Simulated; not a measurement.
**Sb2Se3 (Antimonselite): converging the G0W0 gap**

Aim: see how the G0W0 gap of Sb2Se3 (Antimonselite) on PBE moves with empty bands and screening cutoff, and what each rung costs.

Calculated with an electronic-structure code; G0W0 on PBE, plane waves, PAW.

## 1. The structure

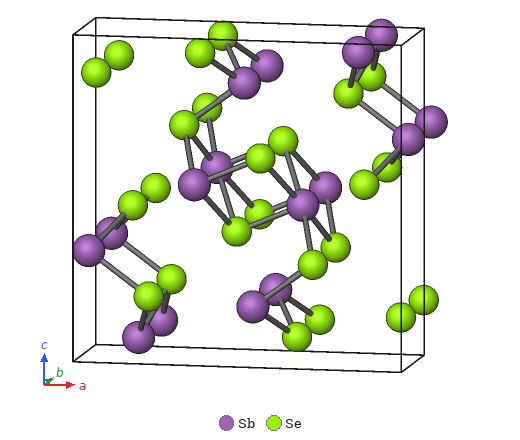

The cell as given, slightly off an axis (antimony purple, selenium green). 1×2×1 cells are drawn. Bonds to atoms that aren't drawn are left out.

The cell and positions come from the Crystallography Open Database and are kept as given unless a step says otherwise. Spin-orbit coupling is left out unless a step names it.

## 2. 1419 empty bands, screening to 110 eV

Now the one-shot GW correction: screening in the RPA, then the self-energy of the levels asked for. This step takes hard PAW files.

input.yaml reads:

```yaml
crystal:
  lattice:
    - [11.77, 0.0, 0.0]
    - [0.0, 3.962, 0.0]
    - [0.0, 0.0, 11.62]
  atoms:
    - { symbol: Sb, position: [0.0305, 0.25, 0.328] }
    - { symbol: Sb, position: [0.9695, 0.75, 0.672] }
    - { symbol: Sb, position: [0.4695, 0.75, 0.828] }
    - { symbol: Sb, position: [0.5305, 0.25, 0.172] }
    - { symbol: Sb, position: [0.1478, 0.75, 0.0397] }
    - { symbol: Sb, position: [0.8522, 0.25, 0.9603] }
    - { symbol: Sb, position: [0.3522, 0.25, 0.5397] }
    - { symbol: Sb, position: [0.6478, 0.75, 0.4603] }
    - { symbol: Se, position: [0.0534, 0.25, 0.8732] }
    - { symbol: Se, position: [0.9466, 0.75, 0.1268] }
    - { symbol: Se, position: [0.4466, 0.75, 0.3732] }
    - { symbol: Se, position: [0.5534, 0.25, 0.6268] }
    - { symbol: Se, position: [0.1302, 0.75, 0.4434] }
    - { symbol: Se, position: [0.8698, 0.25, 0.5566] }
    - { symbol: Se, position: [0.3698, 0.25, 0.9434] }
    - { symbol: Se, position: [0.6302, 0.75, 0.0566] }
    - { symbol: Se, position: [0.2132, 0.25, 0.1935] }
    - { symbol: Se, position: [0.7868, 0.75, 0.8065] }
    - { symbol: Se, position: [0.2868, 0.75, 0.6935] }
    - { symbol: Se, position: [0.7132, 0.25, 0.3065] }
kpoints:
  mp_grid: { grid: [2, 4, 2] }
hamiltonian:
  xc: pbe
  pseudopotentials: { kind: paw, source: dft }
scf:
  occupations: { method: fixed }
gw:
  n_empty_bands: 1419
  ecut_chi: 110.0
  qp_bands: [v4, c4]
  qp_kpoints: band_edges
  screening: { model: contour_deformation }
```

Launch:

```bash
$ dft run input.yaml --threads 32 --pin off --max-ram 129024MiB --backend cuda --events-out ev --progress --plain --runs-dir out --devices 1 --max-vram 157GiB  # rebuilt from the run's record
```

Numbers of over 12 decimals in the logs are rounded to 6 here.

The program printed:

```text
GPUs: using 1 of 1 available (devices: 1).
Engine: dft, aarch64-unknown-linux-gnu
Pseudopotentials: kind: paw
Pseudopotential: Sb, paw, valence charge 21, recommended cutoff 460 eV (normal), Sb.paw
Pseudopotential: Se, paw, valence charge 16, recommended cutoff 580 eV (normal), Se.paw
Functional definition: PBE
  parameter kappa = 0.804
  parameter beta = 0.066725
  exchange = pbe_x(kappa = kappa, mu = beta*pi^2/3)
  correlation = pbe_c(beta = beta)
[...]
Crystal: 20 atoms, lattice volume = 541.872 Å³
Basis set: ecut = 580 eV, 17189 PW (Γ)
Bands: 216, of which v1, the nominal top of the filled ones, is band 180 counted from 1 (179 counted from 0)
Symmetry: 8 space group operations
Space group: Pnma (ITA 62), of the structure as read, at distance tolerance 8.2e-5 Å
k-points: 12 of 16
Non-local potential: Sb, projectors of the file, l = 0: 2, l = 1: 4, l = 2: 3, l = 3: 2
Non-local potential: Se, projectors of the file, l = 0: 2, l = 1: 2, l = 2: 3, l = 3: 1
PAW form: soft (Blöchl's): semilocal exchange-correlation on the pseudo side does not see the compensation charge
PAW one-centre angular grid: Sb, 590 points (default); XC on 64 Gauss nodes
PAW one-centre angular grid: Se, 590 points (default); XC on 64 Gauss nodes
Initial density: superposition of atomic densities (chi_scale 0.1, normalization cell, long waves kept (reshape's long-wave potential 0.04 eV rms))
Initial wavefunctions: pseudopotential atomic-orbital guess
[...]
Functional: x = pbe(κ = 0.804, μ = 0.219515), c = pbe(β = 0.066725)
SCF iter   1: F=—  HF=-139705.139032 eV  |F-HF|=—  |Δ(HF+E_count)|=         —  Δρ=3.24e-2  dr2=8.15e0  ethr=3.10e-3  ⟨swp⟩=4.6  Hψ=8068  notcnv=0  defer=396
preconditioner: auto → Resta (q_TF=auto, 2.549 Å⁻¹)  ε∞=4.0  [insulator: Δε(μ)=0.847 eV  Ē_g=9.684 eV  n_scr=158 (ndim 8)  ℏωp=16.9 eV  f_vac=0.049  ε∞_Penn≈4.0]
SCF iter   2: F=—  HF=-139703.031140 eV  |F-HF|=—  |Δ(HF+E_count)|=    2.11e0  Δρ=1.52e-2  dr2=1.02e0  ethr=2.26e-3  ⟨swp⟩=3.2  Hψ=4223  notcnv=0  defer=382
SCF iter   3: F=—  HF=-139702.738516 eV  |F-HF|=—  |Δ(HF+E_count)|=   2.93e-1  Δρ=6.55e-3  dr2=1.98e-1  ethr=2.83e-4  ⟨swp⟩=2.0  Hψ=2609  notcnv=0  defer=404
SCF iter   4: F=—  HF=-139702.707150 eV  |F-HF|=—  |Δ(HF+E_count)|=   3.14e-2  Δρ=1.20e-3  dr2=1.62e-2  ethr=5.49e-5  ⟨swp⟩=2.0  Hψ=4133  notcnv=0  defer=404
SCF iter   5: F=—  HF=-139702.707472 eV  |F-HF|=—  |Δ(HF+E_count)|=   3.22e-4  Δρ=5.64e-4  dr2=2.41e-3  ethr=4.49e-6  ⟨swp⟩=2.0  Hψ=4133  notcnv=0  defer=404
SCF iter   6: F=—  HF=-139702.709617 eV  |F-HF|=—  |Δ(HF+E_count)|=   2.14e-3  Δρ=2.00e-4  dr2=4.42e-4  ethr=6.69e-7  ⟨swp⟩=2.0  Hψ=3797  notcnv=0  defer=404
[...]
SCF iter   9: F=—  HF=-139702.710174 eV  |F-HF|=—  |Δ(HF+E_count)|=   2.15e-5  Δρ=8.26e-6  dr2=7.22e-7  ethr=1.91e-9  ⟨swp⟩=2.0  Hψ=4105  notcnv=0  defer=364
SCF iter  10: F=—  HF=-139702.710175 eV  |F-HF|=—  |Δ(HF+E_count)|=   7.48e-7  Δρ=4.31e-6  dr2=1.93e-7  ethr=2.78e-11  ⟨swp⟩=11.9  Hψ=13183  notcnv=0
SCF iter  11: F=-139702.710175 eV  HF=-139702.710175 eV  |F-HF|=1.98e-8  |Δ(HF+E_count)|=   3.19e-8  Δρ=1.76e-6  dr2=1.81e-8  ethr=2.78e-11  ⟨swp⟩=3.8  Hψ=6421  notcnv=0
SCF 1 converged in 11 iterations: F = -139702.710175 eV  dr2 = 1.81e-8
  greatest PAW one-centre occupation: 1.000 electrons in one spin orbital (limit 2), on the Sb atom at site 7 (counted from 0), in its partial waves of l = 1
[...]
NSCF: frozen V_eff on 12 k-points
the band table was solved once the SCF had ended and its energy, with any forces and stress, was formed, with the checks that follow a solve (10013 applications of the Hamiltonian). They found nothing against the state; the energy, forces and stress were not computed again (output.eigenvalues in the input reference)
[...]
NSCF: frozen V_eff on 12 k-points
G₀W₀ screening: q 1/12
[... further progress lines ...]
SCF converged after 11 iterations
Free energy (F): -139702.710175 eV
Harris-Foulkes:  -139702.710175 eV  (|F-HF|=1.98e-8)
Internal energy: -139702.710175 eV  (E = F + TS)
E sigma→0 (E₀):  -139702.710175 eV
Fermi energy:    9.602638 eV
--- Per-component energies (eV) ---
  E_band       = -9813.649045
  E_kinetic    = 4767.373357
[...]
4   184     11.4914    -9.5903    -3.5251   -13.1710  0.7621    11.5471    11.5470  root
     5   177      8.8770   -16.7658     1.6484   -14.7105  0.7314     8.4657     8.4702  root
     5   178      8.8770   -16.7658     1.6484   -14.7105  0.7314     8.4657     8.4702  root
     5   179      9.0855   -16.6563     1.4530   -14.8147  0.7357     8.6933     8.6970  root
     5   180      9.0855   -16.6563     1.4530   -14.8147  0.7357     8.6933     8.6970  root
     5   181     11.1027    -9.9164    -3.3334   -13.2890  0.7635    11.1418    11.1418  root
     5   182     11.1027    -9.9164    -3.3334   -13.2890  0.7635    11.1418    11.1418  root
     5   183     11.4519    -9.4127    -3.4746   -12.9068  0.7608    11.4714    11.4714  root
     5   184     11.4519    -9.4127    -3.4746   -12.9068  0.7608    11.4714    11.4714  root
     6   177      9.3976   -15.9442     0.6351   -15.0222  0.7470     9.1093     9.1108  root
     6   178      9.3976   -15.9442     0.6351   -15.0222  0.7470     9.1093     9.1108  root
     6   179      9.6026   -16.2252     0.9700   -14.9163  0.7432     9.2616     9.2638  root
     6   180      9.6026   -16.2252     0.9700   -14.9163  0.7432     9.2616     9.2638  root
     6   181     10.7805   -10.2387    -3.2678   -13.5568  0.7650    10.8309    10.8308  root
     6   182     10.7805   -10.2387    -3.2678   -13.5568  0.7650    10.8309    10.8308  root
     6   183     11.0249   -10.2202    -3.2832   -13.5302  0.7639    11.0517    11.0517  root
     6   184     11.0249   -10.2202    -3.2832   -13.5302  0.7639    11.0517    11.0517  root
     7   177      9.1983   -16.2593     1.0447   -14.8734  0.7427     8.8546     8.8571  root
     7   178      9.1983   -16.2593     1.0447   -14.8734  0.7427     8.8546     8.8571  root
     7   179      9.3882   -16.6053     1.4648   -14.7593  0.7342     9.0036     9.0071  root
     7   180      9.3882   -16.6053     1.4648   -14.7593  0.7342     9.0036     9.0071  root
     7   181     10.6332   -10.0510    -3.2359   -13.3103  0.7651    10.6566    10.6566  root
     7   182     10.6332   -10.0510    -3.2359   -13.3103  0.7651    10.6566    10.6566  root
     7   183     11.4352    -9.9297    -3.5132   -13.4957  0.7592    11.4881    11.4881  root
[...]
11   177      8.8036   -16.3777     1.5532   -14.4280  0.7312     8.4024     8.4071  root
    11   178      8.8036   -16.3777     1.5532   -14.4280  0.7312     8.4024     8.4071  root
    11   179      8.8036   -16.3777     1.5532   -14.4280  0.7312     8.4024     8.4071  root
    11   180      8.8036   -16.3777     1.5532   -14.4280  0.7312     8.4024     8.4071  root
    11   181     11.3533    -9.4889    -3.4618   -12.9672  0.7631    11.3698    11.3698  root
    11   182     11.3533    -9.4889    -3.4618   -12.9672  0.7631    11.3698    11.3698  root
    11   183     11.3533    -9.4889    -3.4618   -12.9672  0.7631    11.3698    11.3698  root
    11   184     11.3533    -9.4889    -3.4618   -12.9672  0.7631    11.3698    11.3698  root
```

Run time: 2.1 min. Hardware: 1 × NVIDIA GB200 with 32 threads of Arm Neoverse V2, shared host; peak memory 12 GiB.

The column dr2 measures how far the density is from self-consistency, as an energy; F and HF (Harris–Foulkes) agree once it is small.

Numbers from this step:

```yaml
bands_summed: 1599
rpa_eps_infinity_on_this_mesh_eigenvalues: 11.72, 17.69, 18.46
plane_waves_in_the_screening_matrix: 1449
q_points_in_the_mesh: 16
g0w0_gap_on_the_mesh: 1.374 eV
k_of_the_valence_top: 0, 0, 0
k_of_the_conduction_bottom: 0, 0, -0.5
starting_gap_on_the_mesh: 1.029 eV
z_at_the_valence_top: 0.7477
z_at_the_conduction_bottom: 0.7654
least_direct_g0w0_gap_on_the_computed_points: 1.434 eV
```

The gap on the mesh goes from 1.03 eV to 1.37 eV, a correction of +0.34 eV, though a band edge has moved to another state.

## 3. 2971 empty bands, screening to 180 eV

Bands and screening cutoff are moved together, since each hides the error of the other.

input.yaml: that of step 2 with these lines changed.

```diff
@@ -34,4 +34,4 @@
 gw:
-  n_empty_bands: 1419
-  ecut_chi: 110.0
+  n_empty_bands: 2971
+  ecut_chi: 180.0
   qp_bands: [v4, c4]
```

The program printed:

```text
GPUs: using 1 of 1 available (devices: 1).
[...]
Crystal: 20 atoms, lattice volume = 541.872 Å³
Basis set: ecut = 580 eV, 17189 PW (Γ)
Bands: 216, of which v1, the nominal top of the filled ones, is band 180 counted from 1 (179 counted from 0)
[... 1 set-up line as in the run before ...]
[...]
k-points: 12 of 16
[...]
SCF iter   1: F=—  HF=-139705.139032 eV  |F-HF|=—  |Δ(HF+E_count)|=         —  Δρ=3.24e-2  dr2=8.15e0  ethr=3.10e-3  ⟨swp⟩=4.6  Hψ=8068  notcnv=0  defer=396
[...]
SCF iter   6: F=—  HF=-139702.709617 eV  |F-HF|=—  |Δ(HF+E_count)|=   2.14e-3  Δρ=2.00e-4  dr2=4.42e-4  ethr=6.69e-7  ⟨swp⟩=2.0  Hψ=3797  notcnv=0  defer=404
[...]
SCF iter   9: F=—  HF=-139702.710174 eV  |F-HF|=—  |Δ(HF+E_count)|=   2.15e-5  Δρ=8.26e-6  dr2=7.22e-7  ethr=1.91e-9  ⟨swp⟩=2.0  Hψ=4105  notcnv=0  defer=364
[...]
SCF iter  11: F=-139702.710175 eV  HF=-139702.710175 eV  |F-HF|=1.98e-8  |Δ(HF+E_count)|=   3.19e-8  Δρ=1.76e-6  dr2=1.81e-8  ethr=2.78e-11  ⟨swp⟩=3.8  Hψ=6421  notcnv=0
SCF 1 converged in 11 iterations: F = -139702.710175 eV  dr2 = 1.81e-8
[...]
NSCF: frozen V_eff on 12 k-points
[...]
G₀W₀ screening: q 1/12
[... further progress lines ...]
SCF converged after 11 iterations
Free energy (F): -139702.710175 eV
[...]
Internal energy: -139702.710175 eV  (E = F + TS)
E sigma→0 (E₀):  -139702.710175 eV
Fermi energy:    9.602638 eV
[...]
4   184     11.4914    -9.5903    -3.6579   -13.1710  0.7618    11.4144    11.4142  root
     5   177      8.8770   -16.7658     1.4820   -14.7105  0.7309     8.2938     8.3038  root
     5   178      8.8770   -16.7658     1.4820   -14.7105  0.7309     8.2938     8.3038  root
     5   179      9.0855   -16.6563     1.2822   -14.8147  0.7352     8.5179     8.5262  root
     5   180      9.0855   -16.6563     1.2822   -14.8147  0.7352     8.5179     8.5262  root
     5   181     11.1027    -9.9164    -3.4759   -13.2890  0.7631    10.9995    10.9993  root
     5   182     11.1027    -9.9164    -3.4759   -13.2890  0.7631    10.9995    10.9993  root
     5   183     11.4519    -9.4127    -3.6050   -12.9068  0.7604    11.3411    11.3409  root
[...]
11   181     11.3533    -9.4889    -3.5965   -12.9672  0.7627    11.2354    11.2351  root
    11   182     11.3533    -9.4889    -3.5965   -12.9672  0.7627    11.2354    11.2351  root
    11   183     11.3533    -9.4889    -3.5965   -12.9672  0.7627    11.2354    11.2351  root
    11   184     11.3533    -9.4889    -3.5965   -12.9672  0.7627    11.2354    11.2351  root
```

It took 6.5 min on 1 × NVIDIA GB200 with 32 threads; peak memory 29 GiB.

This step gave:

- bands summed: 3151
- RPA ε∞ on this mesh (eigenvalues): 11.72, 17.68, 18.46
- plane waves in the screening matrix: 2993
- q-points in the mesh: 16
- G0W0 gap on the mesh: 1.415 eV
- k of the valence top: -0.5, 0, 0
- k of the conduction bottom: 0, 0, -0.5
- starting gap on the mesh: 1.029 eV
- Z at the valence top: 0.7427
- Z at the conduction bottom: 0.7650
- least direct G0W0 gap on the computed points: 1.482 eV

Against the run with 2×4×2 mesh, 1419 empty bands, screening to 110 eV, hard PAW files, the gap moves by +0.04 eV.

## 4. Changing the k mesh: 2×6×2 mesh, 720 empty bands, screening to 70 eV, hard PAW files

A second mesh at equal bands and cutoff isolates the sampling error. Bands and cutoff are not those of the step before, so part of the change comes from them.

input.yaml: that of step 3 with these lines changed.

```diff
@@ -27,3 +27,3 @@
 kpoints:
-  mp_grid: { grid: [2, 4, 2] }
+  mp_grid: { grid: [2, 6, 2] }
 hamiltonian:
@@ -34,4 +34,4 @@
 gw:
-  n_empty_bands: 2971
-  ecut_chi: 180.0
+  n_empty_bands: 720
+  ecut_chi: 70.0
   qp_bands: [v4, c4]
```

The program printed:

```text
GPUs: using 1 of 1 available (devices: 1).
[...]
Crystal: 20 atoms, lattice volume = 541.872 Å³
Basis set: ecut = 580 eV, 17189 PW (Γ)
Bands: 216, of which v1, the nominal top of the filled ones, is band 180 counted from 1 (179 counted from 0)
[... 1 set-up line as in the run before ...]
[...]
k-points: 16 of 24
[...]
9   183     11.4388    -9.9809    -3.2517   -13.4946  0.7640    11.7022    11.7009  root
[...]
15   181     11.3532    -9.4878    -3.2662   -12.9667  0.7651    11.5667    11.5659  root
    15   182     11.3532    -9.4878    -3.2662   -12.9667  0.7651    11.5667    11.5659  root
    15   183     11.3532    -9.4878    -3.2662   -12.9667  0.7651    11.5667    11.5659  root
    15   184     11.3532    -9.4878    -3.2662   -12.9667  0.7651    11.5667    11.5659  root
[key lines of the parts left out:]
SCF converged after 11 iterations
Free energy (F): -139702.654019 eV
Fermi energy:    9.603807 eV
```

Elapsed: 1.8 min, on 1 × NVIDIA GB200 with 32 threads; peak memory 9.2 GiB; 5.3 min of CPU time.

Numbers from this step:

| Item | Value |
| --- | --- |
| bands summed | 900 |
| RPA ε∞ on this mesh (eigenvalues) | 11.77, 18.78, 18.90 |
| plane waves in the screening matrix | 735 |
| G0W0 gap on the mesh | 1.319 eV |
| k of the valence top | 0, 0, 0 |
| k of the conduction bottom | 0, 0, -0.5 |
| starting gap on the mesh | 1.024 eV |
| least direct G0W0 gap on the computed points | 1.375 eV |

Against the run with 2×4×2 mesh, 2971 empty bands, screening to 180 eV, hard PAW files, the gap moves by −0.10 eV. A band edge is found at another k point on this mesh.

## 5. Convergence and cost

Times are wall times on 1 × NVIDIA GB200 with 32 threads of Arm Neoverse V2, shared host, good to a factor of about two.

```tsv
mesh	files	frequency	bands summed	cutoff (eV)	start (eV)	G0W0 (eV)	time	host memory (GiB)
2×4×2	hard PAW	contour deformation	1599	110	1.029	1.374	2.1 min	12
2×4×2	hard PAW	contour deformation	3151	180	1.029	1.415	6.5 min	29
2×6×2	hard PAW	contour deformation	900	70	1.024	1.319	1.8 min	9.2
```

The parts of the quasiparticle energy at the two band edges (eV; QP = start + Σx + Σc − Vxc):

```tsv
run	edge	start	Σx	Σc	Vxc	Z	QP
1599 bands	valence top	9.54	-16.05	0.58	-15.19	0.75	9.27
1599 bands	conduction bottom	10.63	-10.01	-3.19	-13.21	0.77	10.64
3151 bands	valence top	9.60	-16.23	0.79	-14.92	0.74	9.09
3151 bands	conduction bottom	10.63	-10.01	-3.33	-13.21	0.77	10.50
```

 Where G0W0 reorders the edges (1599 bands), the two states listed lie further apart at the start than the starting gap.

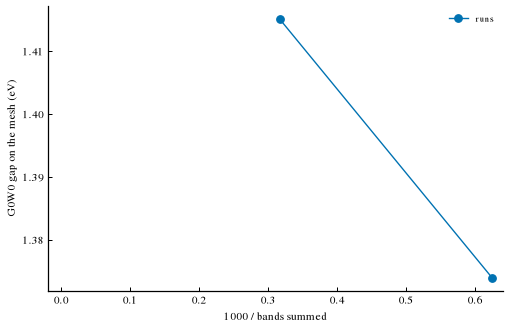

The gap against one over the number of bands.

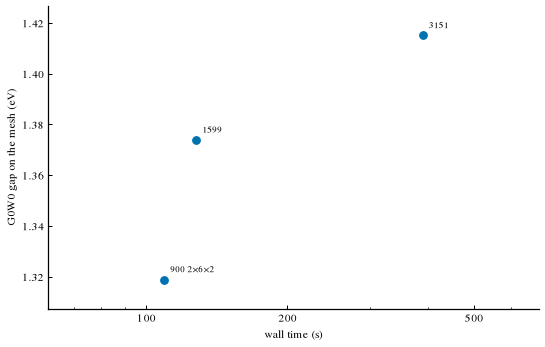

Result against wall time.

## 6. What came out

| Item | Value |
| --- | --- |
| 1599 bands, 110 eV | 1.374 eV |
| 3151 bands, 180 eV | 1.415 eV |
| mesh and start | 2×4×2, PBE |

In words: From 1599 to 3151 bands the gap moves by +0.04 eV while the time grows 3.0-fold. The states at the edges change along the series or lie close to crossing, so no limit is drawn from it. Gaps are over the mesh's points; an edge off the mesh would be missed. The 2×4×2 mesh is coarse for this cell (its supercell is 16 Å along the shortest edge). The RPA ε∞ on it, from the PBE start, is 11.72, 17.68 and 18.46; such meshes misread the long-range screening, most where the gap is narrow. The many-body steps are scalar-relativistic: spin-orbit coupling is not in them.

[Paths, hosts, dates, memory and timing lines, banners, echoed tables and standing remarks are left out of the program output.]

[Logs are printed without paths, hosts, clocks, repeated set-up lines and the standing remarks that a program may print on its own settings, such as how far it seeks lower states.]

[Runs of the session that timed out or met a known fault of the program may be left out.]

[Cells called generated may have been cut or substituted from an entry of the Crystallography Open Database or the Materials Project.]

[Hosts, paths, dates, database ids (printed as entryN), source tags and the programs' standing remarks are cut or masked in the printed files.]
